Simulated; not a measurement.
# ZnBr₂: zone-centre modes as displacements

ZnBr₂ in the trigonal space group R3̄m. Drawn are two of the zone-centre modes. The arrows give direction and relative size of each atom's displacement. Modes computed with PBEsol by linear response (a plane-wave cutoff of 420 eV and 8 × 8 × 4 k-points), at the computed lattice constants.

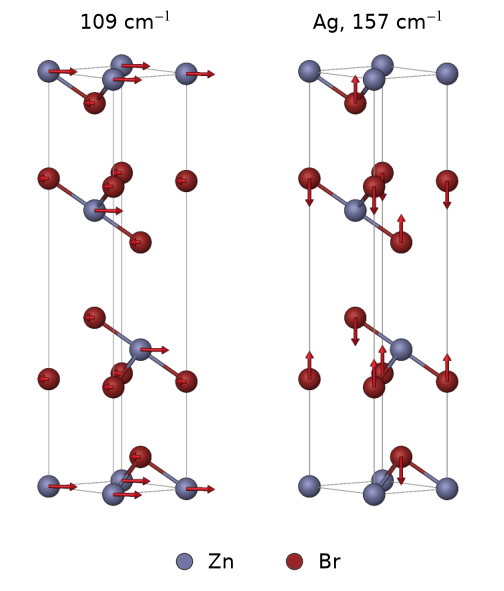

- The mode at 109 cm⁻¹: Zn has 71 % of the kinetic energy. It absorbs infrared light.
- The Ag mode at 157 cm⁻¹: only Br atoms move. It absorbs no infrared light.
- The electric field that a polar vibration sets up near the zone centre splits off a longitudinal mode at a higher frequency, which isn't drawn here.

Away from the zone centre this structure has imaginary frequencies with PBEsol, so it isn't stable at this level.

The structure is taken as given: this run doesn't tell whether it is the form that the compound takes at room conditions. Its layers are held together partly by dispersion forces, which PBEsol leaves out, so spacings and soft modes between them are uncertain.

Cost of the run (DFPT phonons, PBEsol, ZnBr2, 3 atoms, k-mesh 8×8×4, cutoff 420 eV): 70 s of wall time on 4 threads of Arm Neoverse V1, shared host.
